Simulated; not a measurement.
System: CuI.

The calculation's input:

```
crystal:
  lattice:
    - [4.3212908977, 0.0, -1.12224e-05]
    - [-2.1606454488, 3.7423476945, 1.12224e-05]
    - [2.1606368437, -1.2474442634, 3.3532883364]
  atoms:
    - { symbol: Cu, position: [0.0036504322, -0.0036504322, -0.0109478128] }
    - { symbol: I, position: [0.7463495678, 0.2536504322, 0.7609478128] }
basis:
  ecutwfc: 420
kpoints:
  mp_grid: { grid: [9, 9, 10] }
  band_path: { path: [VBM, CBM], npoints: 2 }
hamiltonian:
  xc: pbesol
scf:
  occupations: { method: gaussian, width: 0.1 }
output:
  forces: true
  stress: true
  eigenvalues: true
  write_density: true
  write_potential: true
  elf: true
  volumetric_format: npy
```

Run with:

```sh
dft run input.yaml --threads 2 --pin off --max-ram 5120MiB --backend cpu --events-out ev --progress --plain --runs-dir out
```

Below, planes, directions and counts refer to the conventional cell (a = 4.32 Å, b = 4.32 Å, c = 10.06 Å, α = 90.00°, β = 90.00°, γ = 120.00°).

Space group R3m; changed on purpose from its base cell (band edges of the strained film's bulk); computed without spin polarisation.

The calculation used DFT PBEsol, scalar-relativistic, plane waves, PAW.

> Predict the valence pseudo-density and electron localisation function between the atoms.

Cu–I (2.59 Å): ρ is about 0.44 e/Å³ halfway, with its minimum of 0.39 e/Å³ about 1.1 Å from Cu; the ELF is about 0.55 at the midpoint.

> Metal or insulator at this level of theory?

It is gapped, with a Kohn–Sham gap of 1.0 eV on the k-point mesh (the band edges may lie off the mesh, which would make the gap smaller).

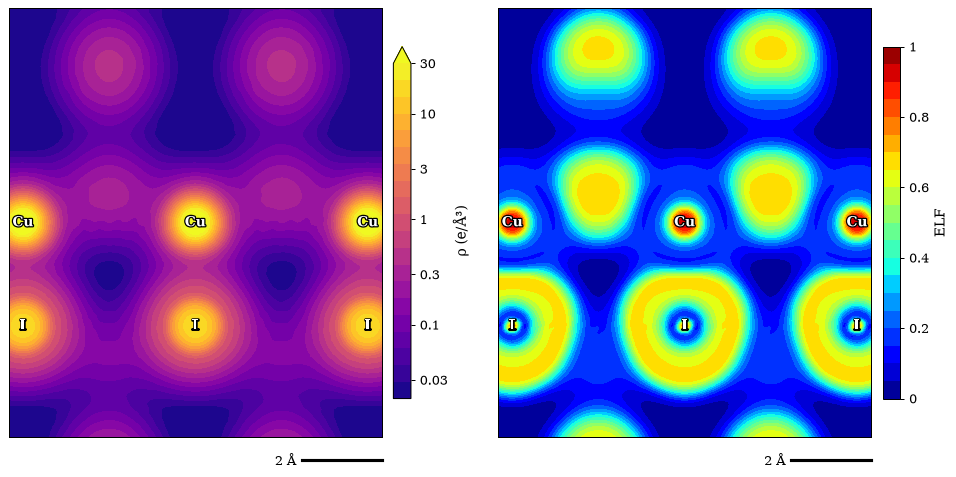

Computed valence pseudo-density and electron localisation function on the (010) plane of the conventional cell, in this order. 

Timing: the PBEsol single point behind this (2 atoms in its input) needed 9 s of wall time on 2 threads of Intel Xeon 6975P-C (Granite Rapids), with a peak memory of 0.59 GiB. The host was shared, so the time is rough. The program was a development build.
